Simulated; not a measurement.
**Run report: B8N7 (charge +3), single-point calculation**

B8N7 (defect cell, 15 atoms in the cell, total charge +3), computed with DFT LDA, scalar-relativistic, plane waves, PAW, PAW set soft_1, no spin polarisation.

The structure derives from a Materials Project entry. Figures and captions count atoms from 1; the log counts them from 0 in places.

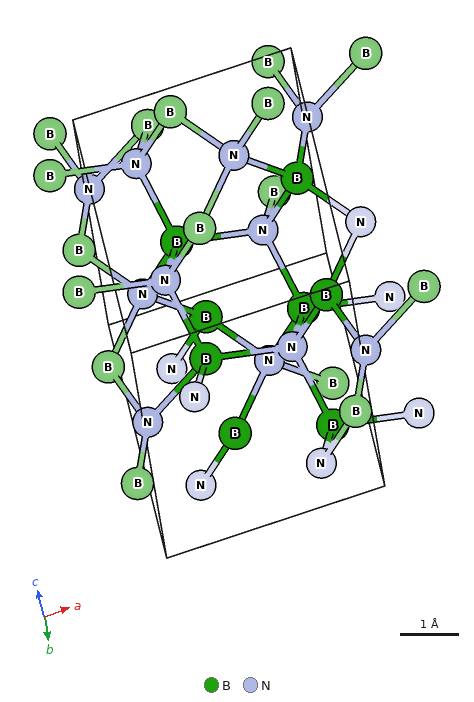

*The structure (ball-and-stick view of the cell of the calculation, seen at an oblique angle; neighbours outside the cell are drawn fainter).*

## Input
```yaml
crystal:
  lattice:
    - [-1.2613598139, -2.1847392842, 4.1742962428]
    - [-1.2613598139, -2.1847392842, -4.1742962428]
    - [5.0454392554, 0.0, 0.0]
  atoms:
    - { symbol: B, position: [0.8331929424, 0.8334737243, 0.1666666667] }
    - { symbol: B, position: [0.8331929424, 0.8334737243, 0.6666666667] }
    - { symbol: B, position: [0.3331929424, 0.3334737243, 0.1666666667] }
    - { symbol: B, position: [0.3331929424, 0.3334737243, 0.6666666667] }
    - { symbol: B, position: [0.4165262757, 0.9168070576, 0.8333333333] }
    - { symbol: B, position: [0.4165262757, 0.9168070576, 0.3333333333] }
    - { symbol: B, position: [0.9165262757, 0.4168070576, 0.8333333333] }
    - { symbol: B, position: [0.9165262757, 0.4168070576, 0.3333333333] }
    - { symbol: "N", position: [0.6459737243, 0.0206929424, 0.6666666667] }
    - { symbol: "N", position: [0.0233979061, 0.3981171242, 0.0465150303] }
    - { symbol: "N", position: [0.1459737243, 0.5206929424, 0.6666666667] }
    - { symbol: "N", position: [0.2293070576, 0.1040262757, 0.8333333333] }
    - { symbol: "N", position: [0.2293070576, 0.1040262757, 0.3333333333] }
    - { symbol: "N", position: [0.7293070576, 0.6040262757, 0.8333333333] }
    - { symbol: "N", position: [0.7293070576, 0.6040262757, 0.3333333333] }
total_charge: 3
basis:
  ecutwfc: 420
kpoints:
  mp_grid: { grid: [6, 6, 6] }
hamiltonian:
  xc: lda
  pseudopotentials: { kind: paw, paw: { folder: soft_1 } }
scf:
  occupations: { method: gaussian, width: 0.05 }
output:
  forces: true
  stress: true
  eigenvalues: true
  write_density: true
  write_potential: true
  elf: true
  volumetric_format: npy
```

Machine: 4 threads of Arm Neoverse N1, 98 GiB of memory available, shared host.

Run as:
```bash
dft run input.yaml --threads 4 --pin off --max-ram 8192MiB --backend cpu --events-out ev --progress --plain --runs-dir out
```

## Output
```
Warning: [file] the record states the generating functional pbe (its physics header spells it `PBE`), which answers neither for hamiltonian.xc's functional nor for the lda family's — results may be inconsistent (PPs are generated against a specific XC)
Warning: [file] the record states the generating functional pbe (its physics header spells it `PBE`), which answers neither for hamiltonian.xc's functional nor for the lda family's — results may be inconsistent (PPs are generated against a specific XC)
Engine: dft, aarch64-unknown-linux-gnu
Pseudopotentials: kind: paw
Pseudopotential: B, paw, valence charge 3, recommended cutoff 420 eV (normal), [file]
Pseudopotential: N, paw, valence charge 5, recommended cutoff 420 eV (normal), [file]
Functional definition: SPW92
  exchange = slater_x
  correlation = pw_c
Crystal: 15 atoms, lattice volume = 92.026 Å³
Basis set: ecut = 420 eV, 1827 PW (Γ)
Bands: 43, of which v1, the nominal top of the filled ones, is band 28 counted from 1 (27 counted from 0)
Symmetry: 1 space group operations
Space group: P1 (ITA 1), of the structure as read, at distance tolerance 4.5e-5 Å
k-points: 112 of 216 (time reversal used)
Non-local potential: B, projectors of the file, l = 0: 2, l = 1: 2, l = 2: 1
Non-local potential: N, projectors of the file, l = 0: 2, l = 1: 2, l = 2: 1
PAW form: soft (Blöchl's): semilocal exchange-correlation on the pseudo side does not see the compensation charge
PAW frozen core: B, regenerated for the run's functional, and the local potential with it (the file was generated under x = pbe(κ = 0.804, μ = 0.2195149727645171), c = pbe(β = 0.06672455060314922))
PAW frozen core: N, regenerated for the run's functional, and the local potential with it (the file was generated under x = pbe(κ = 0.804, μ = 0.2195149727645171), c = pbe(β = 0.06672455060314922))
PAW one-centre angular grid: B, 110 points (default); XC on 64 Gauss nodes
PAW one-centre angular grid: N, 110 points (default); XC on 64 Gauss nodes
Initial density: superposition of atomic densities (chi_scale 0.1, normalization cell, long waves kept (reshape's long-wave potential 0.08 eV rms))
Initial wavefunctions: pseudopotential atomic-orbital guess
Functional: x = slater, c = lda
SCF iter   1: F=—  HF=-3872.342138 eV  |F-HF|=—  |Δ(HF+E_count)|=         —  Δρ=2.31e-1  dr2=5.81e1  ethr=3.10e-3  ⟨swp⟩=6.0  Hψ=19577  notcnv=0  defer=656
preconditioner: auto → Resta (q_TF=auto, 2.512 Å⁻¹)  ε∞=3.9  [insulator: Δε(μ)=0.884 eV  Ē_g=17.108 eV  σ=0.050 eV  W_gap=1.00  n_scr=18 (ndim 8)  ℏωp=29.0 eV  f_vac=0.000  D(μ)=0.00/eV (n_scr^D=0)  ε∞_Penn≈3.9]
SCF iter   2: F=—  HF=-3857.267451 eV  |F-HF|=—  |Δ(HF+E_count)|=    1.51e1  Δρ=9.24e-2  dr2=5.89e0  ethr=3.10e-3  ⟨swp⟩=3.9  Hψ=11578  notcnv=0  defer=1198
preconditioner: auto → Kerker (q_TF=auto, 2.512 Å⁻¹)  [metal: Δε(μ)=0.031 eV  Ē_g=15.626 eV  σ=0.050 eV  W_gap=0.33  n_scr=18 (ndim 8)  ℏωp=29.0 eV  f_vac=0.000  D(μ)=1.71/eV (n_scr^D=12)]
SCF iter   3: F=—  HF=-3856.081274 eV  |F-HF|=—  |Δ(HF+E_count)|=    1.19e0  Δρ=4.72e-2  dr2=1.78e0  ethr=3.10e-3  ⟨swp⟩=2.9  Hψ=8461  notcnv=0  defer=1144
SCF iter   4: F=—  HF=-3855.559536 eV  |F-HF|=—  |Δ(HF+E_count)|=   5.22e-1  Δρ=1.02e-2  dr2=6.46e-2  ethr=3.10e-3  ⟨swp⟩=3.0  Hψ=7798  notcnv=0  defer=1135
SCF iter   5: F=—  HF=-3855.548124 eV  |F-HF|=—  |Δ(HF+E_count)|=   1.14e-2  Δρ=2.92e-3  dr2=8.95e-3  ethr=1.15e-4  ⟨swp⟩=3.2  Hψ=8801  notcnv=0  defer=1108
SCF iter   6: F=—  HF=-3855.546696 eV  |F-HF|=—  |Δ(HF+E_count)|=   1.43e-3  Δρ=6.70e-4  dr2=5.20e-4  ethr=1.60e-5  ⟨swp⟩=2.0  Hψ=6373  notcnv=0  defer=1108
SCF iter   7: F=—  HF=-3855.546630 eV  |F-HF|=—  |Δ(HF+E_count)|=   6.60e-5  Δρ=1.39e-4  dr2=2.69e-5  ethr=9.29e-7  ⟨swp⟩=2.3  Hψ=6666  notcnv=0  defer=1108
SCF iter   8: F=—  HF=-3855.546628 eV  |F-HF|=—  |Δ(HF+E_count)|=   1.88e-6  Δρ=4.04e-5  dr2=2.96e-6  ethr=4.80e-8  ⟨swp⟩=1.5  Hψ=5636  notcnv=0  defer=1108
SCF iter   9: F=—  HF=-3855.546627 eV  |F-HF|=—  |Δ(HF+E_count)|=   5.74e-7  Δρ=9.39e-6  dr2=1.69e-7  ethr=5.29e-9  ⟨swp⟩=2.0  Hψ=6080  notcnv=0  defer=1108
SCF iter  10: F=-3855.546627 eV  HF=-3855.546627 eV  |F-HF|=2.68e-9  |Δ(HF+E_count)|=   3.59e-8  Δρ=2.69e-6  dr2=5.27e-9  ethr=1.79e-10  ⟨swp⟩=18.9  Hψ=38534  notcnv=0
SCF 1 converged in 10 iterations: F = -3855.546627 eV  dr2 = 5.27e-9
  greatest PAW one-centre occupation: 0.834 electrons in one spin orbital (limit 2), on the N atom at site 9 (counted from 0), in its partial waves of l = 0
```

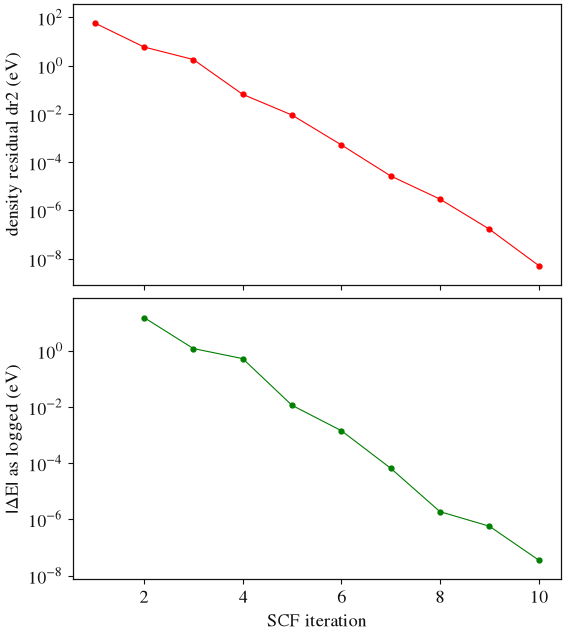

*Convergence of the self-consistent field: density residual dr2 and size of the energy change against the SCF iteration.*

The residual falls at every step.

```
SCF converged after 10 iterations
Free energy (F): -3855.546627 eV
Harris-Foulkes:  -3855.546627 eV  (|F-HF|=2.68e-9)
Internal energy: -3855.543428 eV  (E = F + TS)
E sigma→0 (E₀):  -3855.545028 eV
Entropy (-TS):   -0.003200 eV (-0.213 meV/atom)
Fermi energy:    9.484460 eV
--- Per-component energies (eV) ---
  E_band       = 129.555986
  E_kinetic    = 1258.962738
  E_local      = -1364.598415  (includes V_loc(G=0)·N_el)
  E_nonlocal   = 318.515630
  E_hartree    = 440.525130
  E_xc         = -641.128220
  E_vxc        = -791.535997  (∫ρ·V_xc dr)
  E_paw        = -1408.915716  (= ΣΔE_a)
  E_vpaw       = -172.843505  (= ΣTr[D̂ρ^β])
  E_aug_tail   = 0.005923  (compensation charges beyond the density's cutoff)
  E_ewald      = -2459.837479
  E_core_change = 0.926982  (= ΣΔE_core)
  E_smearing   = -0.003200  (= −TS)
  E_closure    = -0.000000  (closes the sum)
  E_deformation_potential = 60.442936  (in the stress; not in F)
  Σ components = -3855.546627   (vs F -3855.546627, Δ=0.00e0)
--- Forces (eV/Å), atoms counted from 1 ---
  atom   1  B     -0.20205725     0.49289198     3.30262629
  atom   2  B      0.17762920     0.15699332     0.67551578
  atom   3  B     -1.15616363     1.62405249     0.44511427
  atom   4  B      0.36067137    -0.28804417     0.29905411
  atom   5  B     -1.94542274     1.93586037    -1.90962401
  atom   6  B      1.29818824    -0.93726048    -2.34508890
  atom   7  B    -23.48065506     4.31284035   -13.62816616
  atom   8  B     -1.18160316    -1.12332067    -1.43799142
  atom   9  N     -1.45417029     3.77497167     1.49269086
  atom  10  N     29.89210082   -10.39186175    13.20343379
  atom  11  N     -1.63449734     0.06193587     0.83302518
  atom  12  N      0.18567822    -0.31803040     1.98684415
  atom  13  N     -0.60580122     0.66485068     0.31483245
  atom  14  N      0.23652005    -0.28356380    -2.11830878
  atom  15  N     -0.49039716     0.31769081    -1.11394363
  max |Σ_I F_I| component: 2.01e-5 eV/Å
--- Stress (GPa, compression-positive) ---
       58.424976      -6.341535      20.949662
       -6.341536      27.868132      -0.226101
       20.949662      -0.226101      29.649452
  P = ⅓ Tr σ = 38.6475 GPa (386.475 kbar)
--- Band table (eV; the first three rows and the last of 112) ---
  k-point 0: bands = ["-9.8072", "-6.6787", "-5.3692", "-5.0502", "-4.7863", "-4.5053", "-4.4707", "-0.1573", "0.3937", "0.8850", "1.1159", "1.4516", "1.6389", "2.4095", "4.4874", "5.2153", "5.4758", "5.9828", "6.2600", "6.6143", "6.9309", "7.0352", "7.1176", "8.0164", "8.1396", "9.0645", "9.5591", "9.9966", "10.2479", "13.6051", "15.2376", "15.7950", "16.6001", "17.3928", "17.8227", "18.0259", "18.3109", "18.6893", "19.2916", "19.5698", "20.2837", "20.7456", "20.9343"]
  k-point 1: bands = ["-9.6932", "-6.8642", "-5.6530", "-5.0326", "-4.8288", "-4.5413", "-4.3231", "-0.0058", "0.4891", "1.1432", "1.3704", "1.7085", "1.8510", "2.5928", "3.7100", "5.3737", "5.6277", "6.0247", "6.2644", "6.3307", "6.5693", "6.8685", "7.2256", "7.9788", "8.1897", "8.8232", "9.1915", "9.8103", "9.9382", "13.9750", "15.1191", "15.4151", "16.6160", "17.6010", "18.0415", "18.3720", "18.5705", "18.9215", "19.3986", "19.6549", "20.4999", "20.9959", "21.1636"]
  k-point 2: bands = ["-9.3962", "-7.4070", "-5.8389", "-4.9716", "-4.9047", "-4.6222", "-4.3406", "0.3928", "0.7801", "1.6613", "1.9073", "2.0615", "2.5103", "2.6318", "3.8946", "4.6776", "5.0351", "5.1987", "5.4920", "6.4474", "6.7199", "7.1696", "7.3838", "7.6601", "7.8543", "8.4596", "8.9029", "9.4755", "9.6786", "13.6859", "14.7690", "15.3248", "16.8096", "18.0763", "18.1615", "18.8327", "19.3031", "19.5962", "19.6954", "20.0431", "20.9756", "21.2891", "21.5531"]
  k-point 111: bands = ["-8.6482", "-6.8882", "-6.7103", "-6.4255", "-5.9217", "-4.4169", "-3.9018", "0.9503", "1.7741", "2.2617", "2.4207", "2.9468", "3.5047", "3.6239", "3.9788", "4.4893", "5.1237", "5.2692", "5.7974", "6.0418", "6.3254", "6.4678", "6.7465", "6.8465", "7.7453", "8.0103", "8.3379", "8.5242", "9.7611", "12.7405", "13.4555", "14.5427", "16.3296", "17.3083", "17.5021", "18.7675", "19.0823", "19.4544", "19.7913", "20.7213", "21.1166", "22.5111", "22.7213"]
```

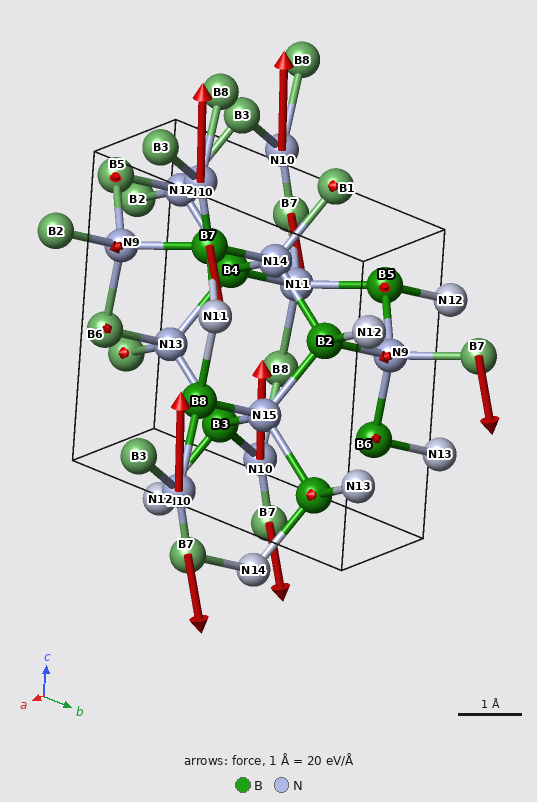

*Forces on the atoms as red arrows (ball-and-stick view of the cell of the calculation, seen slightly off an axis; neighbours outside the cell are drawn fainter; atoms are numbered from 1 in the order of the input); the smallest are left out.*

The largest act on N10 (34.29 eV/Å); B7 (27.49 eV/Å). The geometry is not a stationary point of this energy.

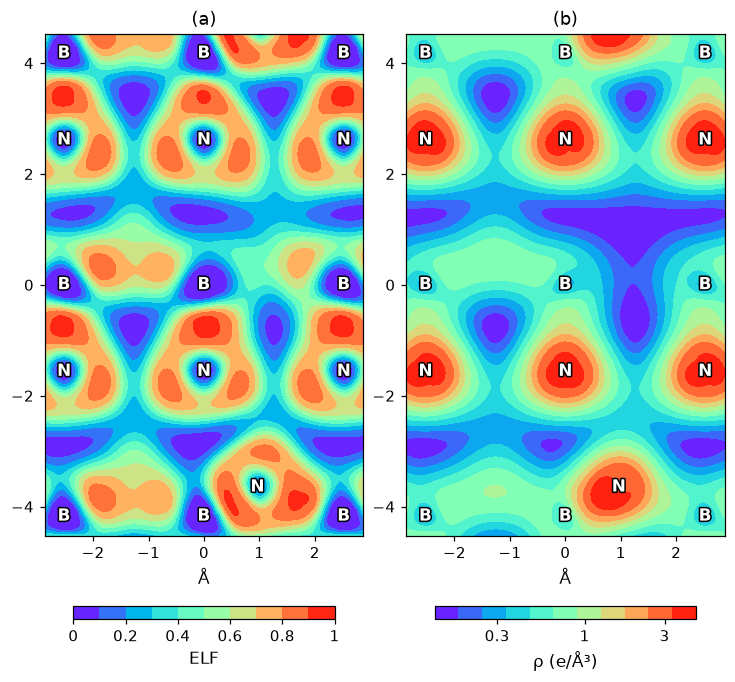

*(a) electron localisation function; (b) valence charge density (pseudo) on the (110) plane of the calculation cell.*

B–N (1.11 Å): ρ is about 3.6 e/Å³ halfway; the ELF peaks at about 0.95 between the atoms (inside overlapping PAW spheres, so only a guide), which marks a shared but strongly polarised pair. Away from the nuclei the density in this plane falls to 0.13 e/Å³ at its lowest. In a PAW calculation such maps are meaningful between the atoms, not at the nuclei.

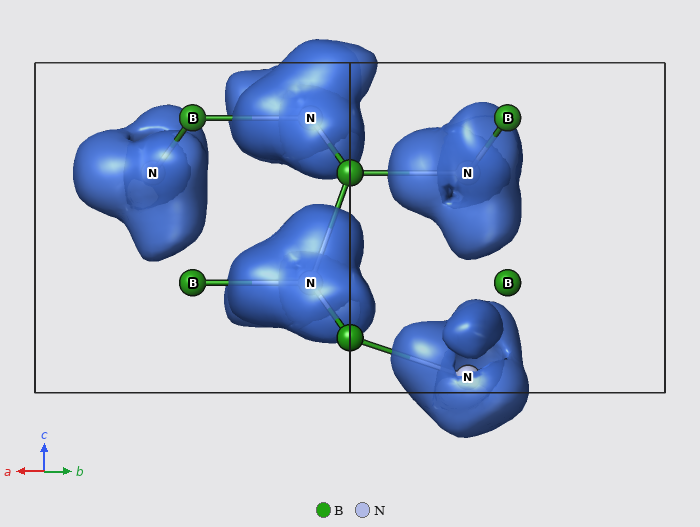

*Isosurface of the ELF at 0.7 (blue), seen along [110]. Core shells and regions of very low density are left out. Sticks mark near contacts. The outline is the calculation cell.*

Profiles from the grid: B–N (1.11 Å): the ELF peaks at about 0.95 between the atoms (inside overlapping PAW spheres, so only a guide), which marks a polar covalent bond.

## Summary

| quantity | value |
| --- | --- |
| outcome | converged |
| electrons treated | 56 |
| free energy | −3855.5466 eV |
| Fermi energy | 9.484 eV |
| gap on the k-point mesh | none (metallic) |
| pressure | 38.65 GPa |
| largest force (length of the vector) | 34.291 eV/Å |
| wall time | 35 s (CPU time 2.3 min) |
| peak memory | 0.6 GiB |

The program warns: the PAW datasets were made with another functional.
